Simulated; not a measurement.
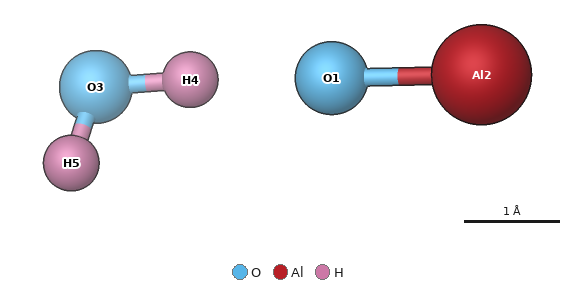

*The structure as given in the input (ball-and-stick view, seen at a tilt; atoms are numbered from 1 in the order of the input). Sticks mark near contacts.*

Single-point calculation of AlH2O2 (charge −1)

- system: AlH2O2, charge −1
- method: RKS PBE-D4/def2-TZVPPD

The geometry comes from this level: PBE0-D4/def2-TZVPD.

**Input**
```yaml
crystal:
  periodic: [false, false, false]
  atoms:
    - {symbol: O, position_ang: [-0.733555, -0.670126, 0.466204]}
    - {symbol: Al, position_ang: [-1.973768, -1.717409, 0.677158]}
    - {symbol: O, position_ang: [1.206388, 0.974006, 0.090999]}
    - {symbol: H, position_ang: [0.442840, 0.320470, 0.286523]}
    - {symbol: H, position_ang: [1.160195, 1.063834, -0.862172]}
basis:
  gaussian: {orbitals: "def2-TZVPPD.json"}
total_charge: -1
hamiltonian: {xc: pbe, dispersion: d4}
```

Hardware: 2 threads of AMD EPYC, 31 GiB of memory available, shared host.

Launch command:
```bash
dft run in.yaml --threads 2 --pin off --events-out ev --progress --plain --max-ram 4352MiB
```

**Output**
```
Functional definition: PBE
  name "PBE"
  cite "Perdew, Burke & Ernzerhof, Phys. Rev. Lett. 77, 3865 (1996) doi:10.1103/PhysRevLett.77.3865"
  parent pbe
  parameter kappa = 0.804
  parameter beta = 0.06672455060314922
  exchange = pbe_x(kappa = kappa, mu = beta*pi^2/3)
  correlation = pbe_c(beta = beta)
787 factors; their error is unknown
mean field evaluation 1: about -10718.1176 eV, gradient 3.2e1 eV
mean field evaluation 2: about -10662.8237 eV, gradient 1.5e2 eV
mean field evaluation 4: about -10719.8175 eV, gradient 1.1e1 eV
mean field evaluation 8: about -10720.0049 eV, gradient 1.4e-2 eV
mean field evaluation 16: about -10719.9970 eV, gradient 1.8e-5 eV
mean field -10719.99696944 eV, -393.9526223521 hartree, gradient 1.8e-5 eV, S^2 0.000000; 0 other end points of the search recorded, 0 dependent functions left out
reference -10719.99701336 eV, -393.9526239660 hartree; 16, 16 occupied and 146, 146 virtual orbitals, 787 factors
Total energy: -10720.06832618 eV, -393.9552446638 hartree
```

**Results in brief**

| quantity | value |
| --- | --- |
| outcome | converged |
| total energy | −10720.0683 eV |
| mean-field energy | −10719.9970 eV |
| dispersion energy | −0.0713 eV |
| SCF solution under orbital rotations | stable |
| peak memory | 0.17 GiB |
